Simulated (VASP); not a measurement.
# Counting the atoms in a cell of LaCoPO

LaCoPO in the tetragonal space group P4/nmm, with a = 3.876 Å and c = 8.288 Å. The picture shows the structure after relaxing cell and atoms with PBEsol in VASP.

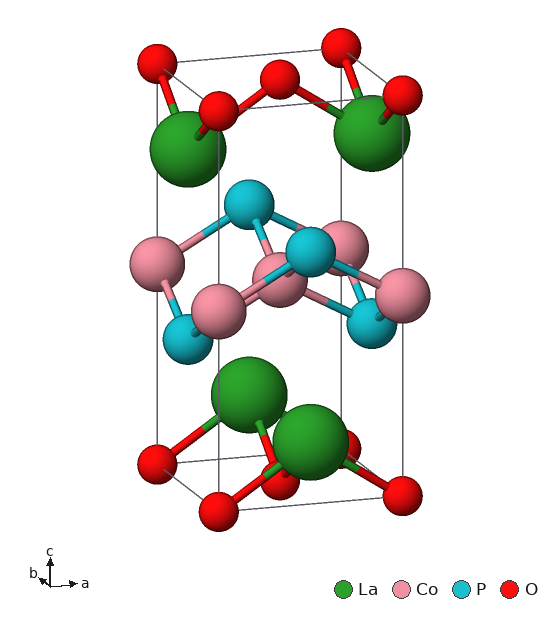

The picture shows more atoms than one cell owns: a corner is shared by eight cells, an edge by four and a face by two. That gives:

| element | place | drawn | share of each | atoms |
| --- | --- | --- | --- | --- |
| La | on a face | 4 | 1/2 | 2 |
| Co | on an edge | 4 | 1/4 | 1 |
| Co | inside | 1 | 1 | 1 |
| P | on a face | 4 | 1/2 | 2 |
| O | at a corner | 8 | 1/8 | 1 |
| O | on a face | 2 | 1/2 | 1 |

So the cell holds 2 La, 2 Co, 2 P and 2 O, which is two formula units of LaCoPO.

Its volume is 124.49 Å³ and the atoms in it weigh 489.62 u, so the density is 489.62 × 1.6605 / 124.49 = 6.53 g/cm³.

Run time: 4.2 min on 8 MPI ranks of AMD EPYC 9R45 (Zen 5), shared host (VASP, cell relaxation, PBEsol, spin-polarised, LaCoPO, 8 atoms, k-mesh 8×8×4, cutoff 400 eV).
